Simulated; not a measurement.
# Cd on the Li site in LiNbF₆: how the atoms around it move

Cd on the Li site in LiNbF₆, a crystal with space group R3̄: charge state +1, in a supercell of 64 atoms. The atoms were relaxed with PBEsol.

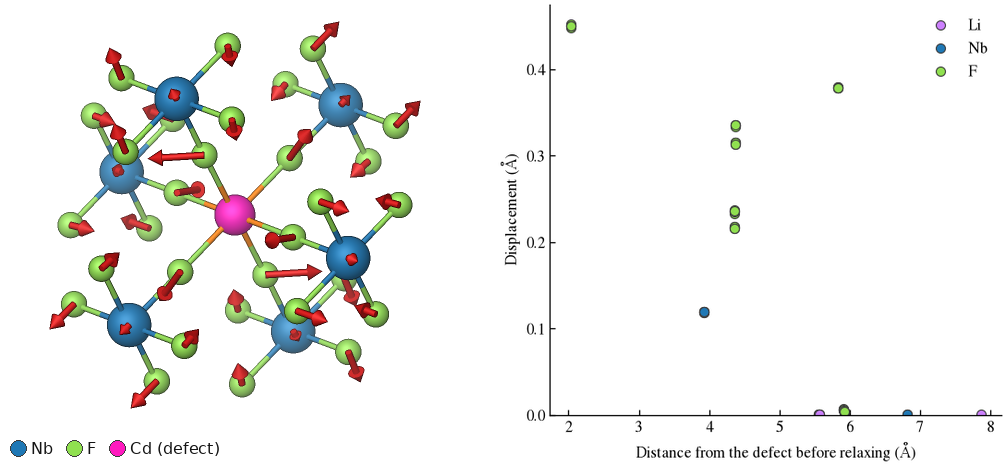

Left: the surroundings of the defect before relaxing, with arrows 3 times as long as the displacements. Right: how far each other atom moves.

The nearest neighbours of the Cd atom are six F. Their distance from it grows from 2.03 to 2.20 Å on average. Most of their motion is sideways. The largest displacement of another atom is 0.45 Å; beyond 5.6 Å, half the shortest distance between a defect and its periodic image, no atom moves by more than 0.38 Å.

The run (relaxation of atoms, PBEsol, Li7Nb8CdF48, 64 atoms, charge +1, k-mesh 1×1×1, cutoff 420 eV) took 79 s on 4 threads of Intel Xeon 6975P-C (Granite Rapids), shared host.
